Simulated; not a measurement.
# Ce (Fm-3m, 1 atom in the cell): phonons and vibrational spectra

Wanted: phonon frequencies of Ce (Fm-3m, 1 atom in the cell) and what follows from them.

Main program and level: unnamed code; DFT PBEsol, scalar-relativistic, plane waves, PAW.

### Step 1. Set-up

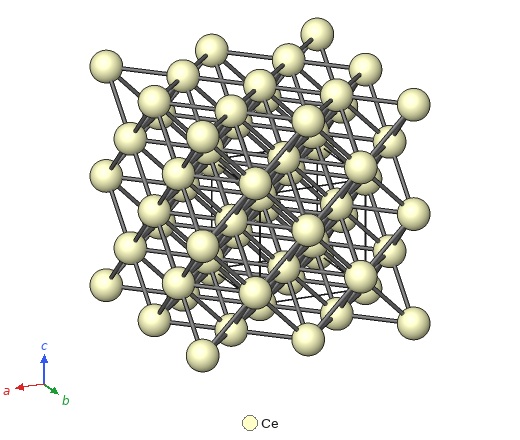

The starting structure, seen from a free direction (cerium light yellow). 2×2×2 cells are drawn. This picture shows the conventional cell, with its axes. Some periodic images of atoms are drawn too.

### Step 2. Rough relaxation

The start is far from rest, so a relaxation with loose tolerances brings it close first.

input.yaml reads:

```yaml
crystal:
  lattice:
    - [0.0, 2.5806, 2.5806]
    - [2.5806, 0.0, 2.5806]
    - [2.5806, 2.5806, 0.0]
  atoms:
    - { symbol: Ce, position: [0.0, 0.0, 0.0] }
kpoints:
  mp_grid: { grid: [6, 6, 6] }
hamiltonian:
  xc: pbesol
scf:
  occupations: { method: gaussian, width: 0.1 }
output:
  forces: true
  stress: true
  eigenvalues: true
relax:
  adjacent_minimum: "off"
  f_tol: 0.05
  max_steps: 80
  cell: { stress_tol: 0.5 }
```

Command:

```sh
$ dft run input.yaml --threads 4 --pin off --max-ram 14336MiB --backend cpu --events-out ev --progress --plain --runs-dir out
```

Numbers of over 12 decimals in the logs are rounded to 6 here.

Output:

```text
The last accepted step is kept in <dir> (removed where the run ends without a failure and the disk answers)
band count auto-derived: 16 (N_el = 12.0; filled up to band 6; 10 by the electrons, moments and atoms)
Engine: dft, aarch64-unknown-linux-gnu
Pseudopotentials: kind: paw
Pseudopotential: Ce, paw, valence charge 12, recommended cutoff 420 eV (normal), Ce.paw
Functional definition: PBEsol
[...]
--- Relaxed structure (5 steps of the walk, 5 accepted, 1 SCFs on fresh bases) ---
  F+E_penalty+E_count = -6484.89686340 eV   max|allowed force component| = 0.000e0 eV/Å   (the final SCF, on the basis selected at the relaxed cell)
  cell:  # Å, volume = 24.0864 Å³
    - [0, 2.292173, 2.292173]
    - [2.292173, 0, 2.292173]
    - [2.292173, 2.292173, 0]
  atoms:
    - { symbol: Ce, position: [0.0, 0.0, 0.0] }
[key lines of the parts left out:]
SCF converged after 6 iterations
Free energy (F): -6484.896863 eV
Fermi energy:    18.012404 eV
P = ⅓ Tr σ = -0.1663 GPa (-1.663 kbar)
```

It took 1.3 s on 4 threads of Arm Neoverse V2, shared host; peak memory 0.28 GiB.

This run has no spin polarisation, although Ce can carry a moment.

The steps of the relaxation:

```csv
step,energy less that of the first step (eV),largest force component (eV/Å),pressure (GPa),volume (Å³)
1,0.0000,0.0000,-8.88,34.37
2,-0.2395,0.0000,-6.81,29.59
3,-0.3726,0.0000,-2.41,25.27
4,-0.3799,0.0000,1.50,23.40
5,-0.3826,0.0000,-0.16,24.09
6*,-0.3821,0.0000,-0.17,24.09
```

Relaxation steps marked * repeat the geometry before them on a plane-wave basis chosen anew for their cell, so energy and pressure can jump there.

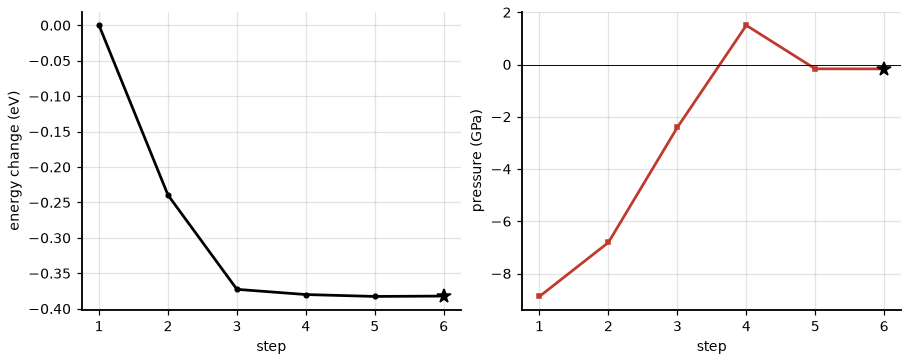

Energy and pressure along the relaxation. Stars mark steps on a basis chosen anew.

```csv
"conventional cell, symmetrised",before,after,change
a (Å),5.161,4.584,-11.2 %
b (Å),5.161,4.584,-11.2 %
c (Å),5.161,4.584,-11.2 %
volume (Å³/atom),34.37,24.09,-29.9 %
```

The relaxed structure:

```xyz
1
Lattice="0.0000 2.2922 2.2922 2.2922 0.0000 2.2922 2.2922 2.2922 0.0000" Properties=species:S:1:pos:R:3 pbc="T T T"
Ce    0.0000    0.0000    0.0000
```

This step gave:

```
pressure          : -0.1663 GPa
volume per atom   : 24.09 Å³
gap on the k-mesh : 0 eV
```

In this step the volume went from 34.37 to 24.09 Å³/atom.

### Step 3. Relaxation

The cell and atoms are relaxed, since residual forces and stress would shift the frequencies.

input.yaml, the sections that differ from step 2:

```yaml
crystal:
  lattice:
    - [0.0, 2.2921728499, 2.2921728499]
    - [2.2921728499, 0.0, 2.2921728499]
    - [2.2921728499, 2.2921728499, 0.0]
  atoms:
    - { symbol: Ce, position: [0.0, 0.0, 0.0] }
kpoints:
  mp_grid: { grid: [16, 16, 16] }
relax:
  adjacent_minimum: "off"
  f_tol: 0.005
  max_steps: 80
  cell: { stress_tol: 0.05 }
# hamiltonian, scf, output: as in step 2
```

Output:

```text
[...]
Crystal: 1 atoms, lattice volume = 24.086 Å³
Basis set: ecut = 420 eV, 459 PW (Γ), exchange–correlation on 48×48×48 points (8 copies of the dense FFT grid, shifted against one another)
Bands: 16, of which v1, the nominal top of the filled ones, is band 6 counted from 1 (5 counted from 0)
Symmetry: 48 space group operations
[...]
k-points: 145 of 4096
[...]
k-point 144: bands = [... 2 lower, 0.0434, 1.0249, 16.7174, 18.0607, 18.0607, 18.2544, 18.8488, 18.8488, ... 6 higher]
--- Relaxed structure (2 steps of the walk, 2 accepted, 1 SCFs on fresh bases) ---
[...]
cell:  # Å, volume = 24.0481 Å³
    - [0, 2.290957, 2.290957]
    - [2.290957, 0, 2.290957]
    - [2.290957, 2.290957, 0]
  atoms:
    - { symbol: Ce, position: [0.0, 0.0, 0.0] }
[key lines of the parts left out:]
SCF converged after 7 iterations
Free energy (F): -6484.852590 eV
Fermi energy:    18.083360 eV
P = ⅓ Tr σ = 0.0031 GPa (0.031 kbar)
```

It took 2.5 s on 4 threads; peak memory 0.36 GiB.

Little changed from the start: no atom moved by 0.005 Å and no cell edge by 0.1 %.

Numbers from this step:

```
pressure        : 0.003066 GPa
volume per atom : 24.05 Å³
```

In this step the volume went from 24.09 to 24.05 Å³/atom.

### Step 4. Tight relaxation

Phonons need a cell at rest on their own settings, so the relaxation is repeated with tight tolerances on forces and stress on the k mesh and occupations of the first response run.

input.yaml, the sections that differ from step 3:

```yaml
crystal:
  lattice:
    - [0.0, 2.2909571276, 2.2909571276]
    - [2.2909571276, 0.0, 2.2909571276]
    - [2.2909571276, 2.2909571276, 0.0]
  atoms:
    - { symbol: Ce, position: [0.0, 0.0, 0.0] }
scf:
  occupations: { method: methfessel_paxton, width: 0.2 }
relax:
  adjacent_minimum: "off"
  f_tol: 0.001
  max_steps: 60
  cell: { stress_tol: 0.01 }
# kpoints, hamiltonian, output: as in step 3
```

Output:

```text
[...]
Crystal: 1 atoms, lattice volume = 24.048 Å³
Basis set: ecut = 420 eV, 459 PW (Γ), exchange–correlation on 48×48×48 points (8 copies of the dense FFT grid, shifted against one another)
Bands: 16, of which v1, the nominal top of the filled ones, is band 6 counted from 1 (5 counted from 0)
[... 1 set-up line as in the run before ...]
[...]
k-points: 145 of 4096
[...]
k-point 144: bands = [... 2 lower, 0.0762, 1.0620, 16.7541, 18.0950, 18.0950, 18.2874, 18.8829, 18.8829, ... 6 higher]
--- Relaxed structure (2 steps of the walk, 2 accepted, 1 SCFs on fresh bases) ---
[...]
cell:  # Å, volume = 23.9983 Å³
    - [0.0, 2.289376, 2.289376]
    - [2.289376, 0, 2.289376]
    - [2.289376, 2.289376, 0]
  atoms:
    - { symbol: Ce, position: [0.0, 0.0, 0.0] }
[key lines of the parts left out:]
SCF converged after 4 iterations
Free energy (F): -6484.845937 eV
Fermi energy:    18.123644 eV
P = ⅓ Tr σ = 0.0068 GPa (0.068 kbar)
```

Wall time 3 s (4 threads); peak memory 0.34 GiB.

Little changed from the start: no atom moved by 0.005 Å and no cell edge by 0.1 %.

Numbers from this step:

* pressure: 0.006750 GPa
* volume per atom: 24.00 Å³

The forces vanish by symmetry and the pressure is 0.007 GPa, within the tolerances set. The cell now holds 24.00 Å³/atom.

### Step 5. The dispersion

Stability and thermal properties need the whole zone. Linear response on a 4×4×4 q mesh gives force constants as far as a supercell of that size would.

input.yaml reads:

```yaml
crystal:
  lattice:
    - [0.0, 2.2893756458, 2.2893756458]
    - [2.2893756458, 0.0, 2.2893756458]
    - [2.2893756458, 2.2893756458, 0.0]
  atoms:
    - { symbol: Ce, position: [0.0, 0.0, 0.0] }
kpoints:
  mp_grid: { grid: [16, 16, 16] }
hamiltonian:
  xc: pbesol
scf:
  occupations: { method: methfessel_paxton, width: 0.2 }
output:
  eigenvalues: true
phonons:
  method: dfpt
  qmesh: [4, 4, 4]
  temperatures: { t_max: 1000, t_step: 50 }
  qpath:
    path:
      - [[0.0, 0.0, 0.0], [0.5, 0.0, 0.5], [0.625, 0.25, 0.625]]
      - [[0.375, 0.375, 0.75], [0.0, 0.0, 0.0], [0.5, 0.5, 0.5], [0.5, 0.25, 0.75], [0.5, 0.0, 0.5]]
    npoints: 10
```

Output:

```text
[...]
Crystal: 1 atoms, lattice volume = 23.998 Å³
Basis set: ecut = 420 eV, 459 PW (Γ), exchange–correlation on 48×48×48 points (8 copies of the dense FFT grid, shifted against one another)
Bands: 16, of which v1, the nominal top of the filled ones, is band 6 counted from 1 (5 counted from 0)
[... 1 set-up line as in the run before ...]
k-points: 145 of 4096
[...]
SCF iter   1: F=—  HF=-6488.867785 eV  |F-HF|=—  |Δ(HF+E_count)|=         —  Δρ=2.71e-1  dr2=1.14e1  ethr=3.10e-3  ⟨swp⟩=4.9  Hψ=12719  notcnv=0
[...]
SCF iter  13: F=-6484.845937 eV  HF=-6484.845937 eV  |F-HF|=3.64e-12  |Δ(HF+E_count)|=  2.18e-11  S|Δr|=    0.00e0  Δρ=1.99e-7  dr2=3.00e-12  ethr=1.00e-12  ⟨swp⟩=10.1  Hψ=12803  notcnv=0
SCF 1 converged in 13 iterations: F = -6484.845937 eV  dr2 = 3.00e-12
[...]
NSCF: frozen V_eff on 145 k-points
[...]
DFPT response loops at q = (0, 0, 0) (fractional): preconditioner auto → Kerker (q_TF=auto, 2.431 Å⁻¹) (partly filled bands, converged f_vac=0.006); β = 1.00, the filter's whole step (`scf.mixing.beta` (0.50) is not read by the response loops under this deck's `scf.mixing.preconditioner`; to damp them name `kerker` or `kerker_dos`, under which they read `scf.mixing.beta`, and type it under 1.00, their step now; both keys bind the ground state too); Broyden in place of MSR1
[...]
SCF converged after 13 iterations
[...]
Free energy (F): -6484.845937 eV
[...]
Internal energy: -6484.850439 eV  (E = F + TS)
E sigma→0 (E₀):  -6484.847063 eV
Entropy (-TS):   0.004502 eV (4.502 meV/atom)
Fermi energy:    18.123644 eV
[...]
--- Band table (eV; the first three rows and the last of 145) ---
  k-point 0: bands = [... 2 lower, 2.5462, 2.5462, 15.4808, 17.7871, 18.5073, 18.5073, 18.5073, 19.3955, ... 6 higher]
  k-point 1: bands = [... 2 lower, 2.5273, 2.5273, 15.6868, 17.7201, 18.4876, 18.5139, 18.5139, 19.2278, ... 6 higher]
  k-point 2: bands = [... 2 lower, 2.4741, 2.4741, 16.1837, 17.6106, 18.4310, 18.5341, 18.5341, 19.0237, ... 6 higher]
  k-point 144: bands = [... 2 lower, 0.0762, 1.0620, 16.7541, 18.0950, 18.0950, 18.2874, 18.8829, 18.8829, ... 6 higher]
--- Phonons (Γ-DFPT): 1 representative perturbation + reference (Σ response iterations 4) ---
  ASR residual: 4.048e-6 → 0.000e0 eV/Å²; symmetrization residual: 1.940e-11 eV/Å²
  ASR residual per site (eV/Å²): 4.05e-6
  Γ frequencies (cm⁻¹): 0.00 0.00 0.00
--- Phonons (arbitrary-q DFPT): 8 irreducible q on the 4×4×4 mesh ---
  q = [0.0000, 0.0000, 0.0000] (star 1, of the zone-centre solve; hermiticity 7.64e-8, symmetrization 4.79e-6): 0.00 0.00 0.00
  q = [0.0000, 0.0000, 0.2500] (star 8, 1 solved perturbation on 2176 of 4096 k-point pairs; hermiticity 2.52e-13, symmetrization 1.42e-12): 44.79 44.79 102.02
[...]
q = [0.0000, 0.2500, 0.2500] (star 6, 2 solved perturbations in 1808 linear systems a pass and spin channel, the states on 1160 of 4096 k-point pairs; hermiticity 5.52e-14, symmetrization 2.24e-13): 67.99 67.99 97.84
[...]
sum rule: each row above includes the acoustic sum rule's correction from the zone centre's row sums; it moved no ω² by more than (0.09 cm⁻¹)²
  mesh force constants: q→R imaginary residual 0.00e0; ASR residual 4.048e-6 → 0.000e0 eV/Å²; symmetrization residual 6.217e-15 eV/Å²
  interpolated dispersion: 62 rows × 3 modes
  density of states and harmonic sums: on the 24×24×24 q-mesh, interpolated from the force constants of a 4×4×4 supercell (no non-analytic term)
  largest difference from the sums on the solved wave vectors: F 8.65e-3 eV, S 1.27e-5 and C_V 4.02e-6 eV/K
  zero-point energy: 0.016944 eV/cell   skipped modes (ω ≤ 0): 3   left out of the sums: 7.23e-5 of the cell's modes: C_V's classical limit lies that fraction below 3 k_B per atom; for a crystal, a wire or a layer, F and S can be off by more, and a phonons.interpolated_qmesh denser along its periods is the remedy for the sampling
```

Elapsed: 3.5 min, on 4 threads; peak memory 3.8 GiB; 13 min of CPU time.

Numbers from this step:

```
sum-rule residual before enforcement                    : 4.05e-6 eV/Å²
lowest frequency on the path                            : 0 cm⁻¹
highest frequency on the path or at a solved wavevector : 136.6 cm⁻¹
mean frequency                                          : 91.1 cm⁻¹
Debye temperature (second moment)                       : 177 K
logarithmic mean frequency                              : 86.2 cm⁻¹
lowest mode on the q mesh (acoustic modes at Γ apart)   : 39.97 cm⁻¹
zero-point energy per atom                              : 16.94 meV
heat capacity at 300 K                                  : 24.51 J/(mol atoms K)
vibrational entropy at 300 K                            : 47.19 J/(mol atoms K)
```

Frequencies (cm⁻¹) solved at each irreducible wavevector; negative means imaginary. Frequencies by wavevector, by row:

```csv
q in reciprocal lattice units,star,mode 1,mode 2,mode 3
0 0 0,1,0,0,0
0 0 0.25,8,44.8,44.8,102
0 0 -0.5,4,40,40,128.2
0 0.25 0.25,6,68,68,97.8
0 0.25 -0.5,24,66.9,102.9,131
0 0.25 -0.25,12,66.6,103.6,124.4
0 -0.5 -0.5,3,64.8,64.8,125.9
0.25 -0.5 -0.25,6,108.6,114.7,114.7
```

Interpolated from a 4×4×4 q mesh. The phonon branches at the labelled points (cm⁻¹):

```csv
point,branch 1,branch 2,branch 3
Γ,0,0,0
X,65,65,126
U,68,121,127
jump to K,68,121,127
Γ,0,0,0
L,40,40,128
W,109,115,115
X,65,65,126
```

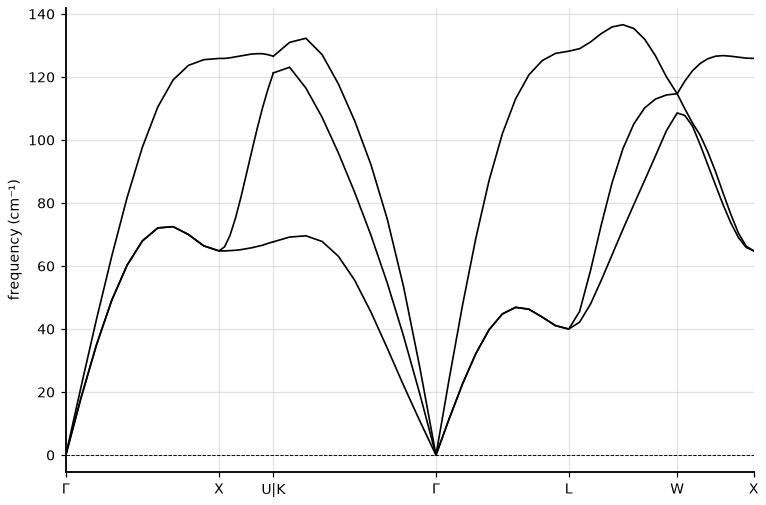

Phonon branches along the path.

The phonon density of states has structure finer than the step of the table below, so its rows give means over 10 cm⁻¹, whole bins alone (the curve runs from 1 to 137 cm⁻¹). Peaks (cm⁻¹: height): 69.0: 0.0628, 127.0: 0.0805.

Tetrahedra on a 24×24×24 mesh, mean over bins of 2 cm-1. Interpolated from a 4×4×4 q mesh. The phonon density of states by wavenumber; means over each step:

```csv
wavenumber (cm⁻¹),phonon density of states (1/cm⁻¹/cell)
10,2.1e-4
20,0.001
30,0.00243
40,0.00639
50,0.0200
60,0.0281
70,0.0503
80,0.0328
90,0.0260
100,0.0243
110,0.0249
120,0.0261
130,0.0521
```

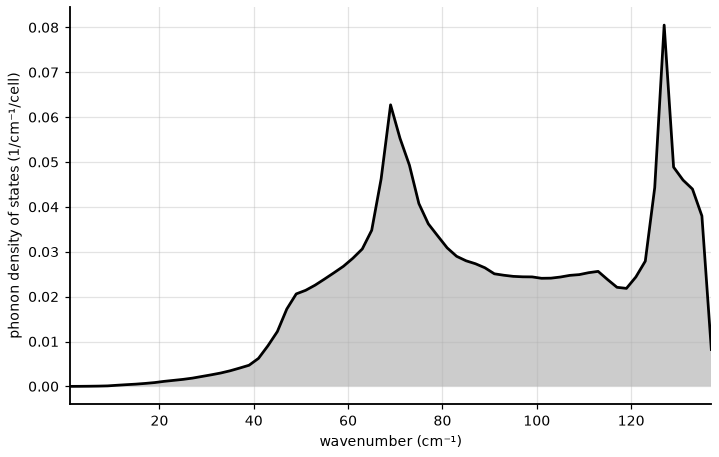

Phonon density of states against wavenumber.

Second derivatives of the energy by pair, one row for each kind of neighbour of each atom listed. Each entry sums the pair over the periodic images of the supercell that the q mesh stands for, and in a polar crystal it holds the long-range dipole part too. Force constants by pair, by row:

```csv
atom,neighbour,distance (Å),third of the trace (eV/Å²),along the pair's line (eV/Å²)
Ce1,itself,0,4.694,–
Ce1,Ce,3.238,-0.3597,-1.289
Ce1,Ce,4.579,-0.0388,-0.0823
Ce1,Ce,5.608,0.0385,0.1363
Ce1,Ce,6.475,-0.2285,-0.4593
Ce1,Ce,7.24,0.0225,0.0071
```

Harmonic thermodynamic functions per atom, from the density of states. Interpolated from a 4×4×4 q mesh. Thermodynamic functions, by row:

```csv
T (K),F_vib (meV/atom),S (J/mol-atom/K),C_V (J/mol-atom/K)
0,16.94,0,0
50,15.51,8.618,14.61
100,7.55,21.42,21.46
200,-23.7,37.34,23.99
300,-67.83,47.19,24.51
400,-120.6,54.27,24.7
500,-179.8,59.79,24.79
600,-244.2,64.32,24.83
700,-312.9,68.15,24.86
800,-385.3,71.47,24.88
900,-460.9,74.4,24.89
1000,-539.4,77.02,24.9
```

Harmonic mean-square displacement, third of the trace. Interpolated from a 4×4×4 q mesh. Mean square displacements, by row:

```csv
T (K),Ce1 U_eq (Å²)
0,0.00149
100,0.00334
300,0.00929
600,0.01843
```

Symmetry leaves 8 wavevectors to solve. The lowest mode among them, the acoustic zeros apart, lies at q = (0, 0, -0.5) and is real, 40.0 cm⁻¹.

### Step 6. Outcome

| Property | Result |
| --- | --- |
| space group after relaxation (within 0.01 Å) | Fm-3m |
| volume per atom | 24.0 Å³ |
| electronic character | no gap on this mesh |
| lowest mode on the q mesh (acoustic modes at Γ apart) | 40.0 cm⁻¹ |
| highest frequency on the path or at a solved wavevector | 137 cm⁻¹ |
| zero-point energy per atom | 16.9 meV |
| heat capacity at 300 K | 24.5 J/(mol atoms K) |
| vibrational entropy at 300 K | 47.2 J/(mol atoms K) |
| Debye temperature (second moment) | 177 K |
| imaginary modes on the 4×4×4 q mesh | none |

What this shows: The structure is a minimum as far as tested: no mode is imaginary at the 8 irreducible wavevectors of the 4×4×4 mesh, and the softest away from the acoustic zeros lies at 40 cm⁻¹. With no gap, or one that is small against the smearing, the frequencies hang on the k mesh and the smearing, most of all near Kohn anomalies. The phonon runs are without spin polarisation, although Ce often carries a moment. The 4f shell is treated without a U, so valence and screening may be off. Spin-orbit coupling is left out, which can matter for the heavy elements here. These are harmonic frequencies at zero temperature: anharmonic shifts, linewidths and thermal expansion are left out.

[Logs are printed without paths, hosts, clocks, repeated set-up lines and the standing remarks that a program may print on its own settings, such as how far it seeks lower states.]

[Hosts, paths, dates, database ids (printed as entryN), source tags and the programs' standing remarks are cut or masked in the printed files.]
